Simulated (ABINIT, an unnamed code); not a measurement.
# Quasiparticle gap of BaTe (Fm-3m) in ABINIT, part 3 of 3

Aim: the G0W0 gap of BaTe (Fm-3m) on PBE, step by step.

ABINIT 10.8.3.22 (patched build); PBE and many-body steps on it, plane waves. Known limits of the many-body steps: not at the basis limit; exchange with frozen shells missing; no spin-orbit coupling; coarse k mesh.

So far. Step 4 (Empty states on the mesh, 2×2×2 mesh, 58 bands): On this mesh the gap is 1.541 eV. Step 5 (Screening, 2×2×2 mesh, 54 bands, screening to 98 eV): Local fields lower ε∞ by 17 %. On a Γ-centred mesh this coarse the value itself is usually too large, while a short band sum pulls it down.

The database entry behind the starting cell differs from later determinations by our own check (about 0.2 % short), so it need not match the best structure at ambient conditions.

**6. Self-energy, 2×2×2 mesh, 54 bands, screening to 98 eV**

The self-energy is evaluated for the states that the input lists, and the levels follow from it, in one-shot runs by the linearised quasiparticle equation.

This step: G0W0 on PBE, plane waves, norm-conserving pseudopotentials.

run.abi reads:

```
acell 3*1.0 Angstrom
rprim 
  -0.000000000000 3.493000000000 3.493000000000
  3.493000000000 -0.000000000000 3.493000000000
  3.493000000000 3.493000000000 -0.000000000000
ntypat 2
znucl 56 52
natom 2
typat 1 2
xred 
  0.000000000000 0.000000000000 0.000000000000
  0.500000000000 0.500000000000 0.500000000000
pp_dirpath "pseudos"
pseudos "Ba.upf, Te.upf"
ecut 34
ngkpt 2 2 2
nshiftk 1
shiftk 0 0 0
kptopt 1
chksymbreak 0
istwfk *1
occopt 1
irdwfk 1
optdriver 4
nband 54
gwcalctyp 0
ecutsigx 34
symsigma 1
nkptgw 2
kptgw 
  0.0000000000 0.0000000000 0.0000000000
  0.5000000000 0.5000000000 0.0000000000
bdgw 
  11 17
  12 15
ecuteps 3.6
irdscr 1
ppmodel 1
indata_prefix "in"
outdata_prefix "out"
tmpdata_prefix "tmp"
```

Command:

```sh
$ abinit run.abi > log
```

Numbers of over 12 decimals in the logs are rounded to 6 here.

Output:

```text
.Version 10.8.3.22 of ABINIT. v10.8.2 released Aug 2026.

 Symmetries : space group Fm -3 m (#225); Bravais cF (face-center cubic)
[... echo of the input left out ...]
== DATASET  1 ==================================================================
-   mpi_nproc: 1, omp_nthreads: -1 (-1 if OMP is not activated)

--- !DatasetInfo
iteration_state: {dtset: 1, }
dimensions: {natom: 2, nkpt: 3, mband: 54, nsppol: 1, nspinor: 1, nspden: 1, mpw: 5577, }
cutoff_energies: {ecut:  34.0, pawecutdg:  -1.0, }
electrons: {nelect:   2.60000000E+01, charge:   0.00000000E+00, occopt:   1.00000000E+00, tsmear:   1.00000000E-02, }

 SIGMA: Calculation of the GW corrections

 Based on a program developped by R.W. Godby, V. Olevano, G. Onida, and L. Reining.
 Incorporated in ABINIT by V. Olevano, G.-M. Rignanese, and M. Torrent.
.Using double precision arithmetic ; gwpc =  8

[... cell and pseudopotentials left out ...]
--------------------------------------------------------------------------------

 ==== K-mesh for the wavefunctions ====
 Number of points in the irreducible wedge :     3
[... list of points left out ...]
 Together with 48 symmetry operations and time-reversal symmetry
 yields     8 points in the full Brillouin Zone.

 ==== Q-mesh for screening function ====
 Number of points in the irreducible wedge :     3
[... list of points left out ...]
 Together with 48 symmetry operations and time-reversal symmetry
 yields     8 points in the full Brillouin Zone.

 vcoul_init : cutoff-mode = AUXILIARY_FUNCTION
 q-points for optical limit:   1
     1)      0.000010    0.000020    0.000030
 setmesh: FFT mesh size selected  =    50x   50x   50
          total number of points  =       125000

 Number of electrons calculated from density =   26.0000; Expected =   26.0000
 average of density, n =  0.045201
 r_s =    1.7415
 omega_plasma =   20.5084 [eV]

 === KS Band Gaps ===
  >>>> For spin  1
   Minimum direct gap =   1.9141 [eV], located at k-point      :   0.5000  0.5000  0.0000
   Fundamental gap    =   1.5408 [eV], Top of valence bands at :   0.0000  0.0000  0.0000
                                       Bottom of conduction at :   0.5000  0.5000  0.0000
 SIGMA fundamental parameters:
 PLASMON POLE MODEL  1
 number of plane-waves for SigmaX                 5577
 number of plane-waves for SigmaC and W            169
 number of plane-waves for wavefunctions          5577
 number of bands                                    54
 number of independent spin polarizations            1
 number of spinorial components                      1
 number of k-points in IBZ                           3
 number of q-points in IBZ                           3
 number of symmetry operations                      48
 number of k-points in BZ                            8
 number of q-points in BZ                            8
 number of frequencies for dSigma/dE                 9
 frequency step for dSigma/dE [eV]                0.25
 number of omega for Sigma on real axis              0
 max omega for Sigma on real axis  [eV]           0.00
 zcut for avoiding poles [eV]                     0.10

 EPSILON^-1 parameters (SCR file):
 dimension of the eps^-1 matrix on file            169
 dimension of the eps^-1 matrix used               169
 number of plane-waves for wavefunctions          5577
 number of bands                                    54
 number of q-points in IBZ                           3
 number of frequencies                               2
 number of real frequencies                          1
 number of imag frequencies                          1

 matrix elements of self-energy operator (all in [eV])

 Perturbative Calculation

--- !SelfEnergy_ee
iteration_state: {dtset: 1, }
kpoint     : [   0.000,    0.000,    0.000, ]
spin       : 1
KS_gap     :    2.952
QP_gap     :    3.990
Delta_QP_KS:    1.039
data: !SigmaeeData |
     Band     E0 <VxcDFT>   SigX SigC(E0)      Z dSigC/dE  Sig(E)    E-E0       E
       11   3.636 -11.650 -14.560   2.250   0.804  -0.243 -12.181  -0.531   3.105
       12   3.636 -11.650 -14.560   2.250   0.804  -0.243 -12.181  -0.531   3.105
       13   3.636 -11.650 -14.560   2.250   0.804  -0.243 -12.181  -0.531   3.105
       14   6.588  -8.112  -4.136  -3.361   0.824  -0.213  -7.605   0.507   7.095
       15   6.594  -8.447  -4.047  -3.410   0.809  -0.237  -7.647   0.800   7.394
       16   6.594  -8.447  -4.047  -3.410   0.809  -0.237  -7.647   0.800   7.394
       17   6.594  -8.447  -4.047  -3.410   0.809  -0.237  -7.647   0.800   7.394

--- !SelfEnergy_ee
iteration_state: {dtset: 1, }
kpoint     : [   0.500,    0.500,    0.000, ]
spin       : 1
KS_gap     :    1.914
QP_gap     :    3.013
Delta_QP_KS:    1.099
data: !SigmaeeData |
     Band     E0 <VxcDFT>   SigX SigC(E0)      Z dSigC/dE  Sig(E)    E-E0       E
       12   3.263 -11.355 -14.238   2.206   0.803  -0.245 -11.899  -0.544   2.718
       13   3.263 -11.355 -14.238   2.206   0.803  -0.245 -11.899  -0.544   2.718
       14   5.177  -7.544  -3.643  -3.222   0.818  -0.222  -6.989   0.555   5.731
       15   8.114 -10.441  -5.557  -3.372   0.820  -0.220  -9.201   1.240   9.354

== END DATASET(S) ==============================================================
================================================================================

 -outvars: echo values of variables after computation  --------
           etotal      0.0000000000E+00
            nband          54
             nkpt           3
          spgroup         225
 [... the other variables as echoed above ...]

 Calculation completed.
```

This step gave:

| Quantity | Value |
| --- | --- |
| G0W0 gap on the points computed | 2.626 eV |
| starting gap on the mesh | 1.541 eV |
| k of the valence top | 0, 0, 0 |
| k of the conduction bottom | 0.5, 0.5, 0 |
| Z at the valence top | 0.804 |
| Z at the conduction bottom | 0.818 |
| least direct G0W0 gap on the computed points | 3.013 eV |

The gap on the mesh goes from 1.54 eV to 2.63 eV, a correction of +1.09 eV.

Limits: finite bands, cutoff and mesh; exchange with frozen shells missing; no spin-orbit coupling; coarse k mesh. v1 is the top filled band, c1 the lowest empty one. The levels before and after the correction (eV, zero at the valence-band top of each column):

```csv
,conduction bottom,valence top
Kohn-Sham,1.54,0.00
G0W0,2.63,0.00
```

|  | level | energy (eV) |
| --- | --- | --- |
| Kohn-Sham | Γ v3-v1 | 0.000 |
| Kohn-Sham | Γ c1 | 2.952 |
| Kohn-Sham | Γ c2-c4 | 2.958 |
| Kohn-Sham | (0.5 0.5 0) v2-v1 | -0.373 |
| Kohn-Sham | (0.5 0.5 0) c1 | 1.541 |
| Kohn-Sham | (0.5 0.5 0) c2 | 4.478 |
| G0W0 | Γ v3-v1 | 0.000 |
| G0W0 | Γ c1 | 3.990 |
| G0W0 | Γ c2-c4 | 4.289 |
| G0W0 | (0.5 0.5 0) v2-v1 | -0.387 |
| G0W0 | (0.5 0.5 0) c1 | 2.626 |
| G0W0 | (0.5 0.5 0) c2 | 6.249 |

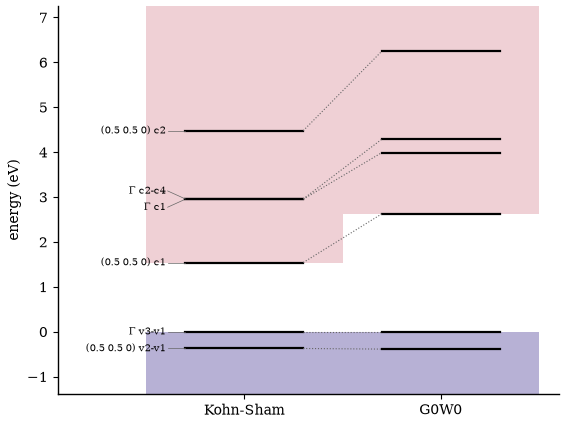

Levels before and after the correction. Shaded: valence and conduction bands.

**8. Summary of results**

```yaml
pbe_gap: 1.54 eV, indirect
g0w0_gap_on_the_mesh: 2.63 eV
gw_settings: 2×2×2 mesh, 54 bands, screening to 98 eV, Godby-Needs plasmon pole
known_limits: not at the basis limit; exchange with frozen shells missing; no spin-orbit coupling; coarse k mesh
```

**Reading.** G0W0 moves the gap on the mesh from 1.54 eV to 2.63 eV (+1.09 eV), with Z of 0.80 and 0.82 at the edges. Local fields lower the RPA ε∞ on this mesh from 13.84 to 11.44; a Γ-centred mesh this coarse tends to raise both, most where the direct gap is narrow, while a short band sum lowers them. Only 2 of the mesh's irreducible points were corrected, so a valley elsewhere could overtake. Bands and cutoff are finite, so the gap is not at the basis limit. The miss can reach some tenths of an eV and take either sign; the mesh is an error of its own. In the G0W0 run levels were corrected at 2 k points alone, so a gap called «on the mesh» is the least over those, and an edge elsewhere would be missed. The 2×2×2 mesh is coarse for this cell, which bears on the long-range parts of exchange and screening. The norm-conserving file of at least one element keeps a d shell over frozen s and p shells of the same row. Exchange with those shells is missing from the self-energy, an error of 0.3 to 0.9 eV in cases checked, whose sign depends on which edge lies on those atoms. The many-body steps are scalar-relativistic: spin-orbit coupling is not in them.

[Paths, hosts, dates, memory and timing lines, banners, echoed tables and standing remarks are left out of the program output.]

[Logs are printed without paths, hosts, clocks, repeated set-up lines and the standing remarks that a program may print on its own settings, such as how far it seeks lower states.]

[Runs of the session that timed out or met a known fault of the program may be left out.]

[Hosts, paths, dates, database ids (printed as entryN), source tags and the programs' standing remarks are cut or masked in the printed files.]

[G0W0 gaps are taken among the corrected bands and points alone; a level outside them can change the order at an edge.]

[Where the unnamed code stands beside ABINIT at settings called matched, ABINIT's density can come from a denser mesh and the files from another edition; pairs whose starting gaps differed by over 0.03 eV were left out, so agreement reads better than it is.]
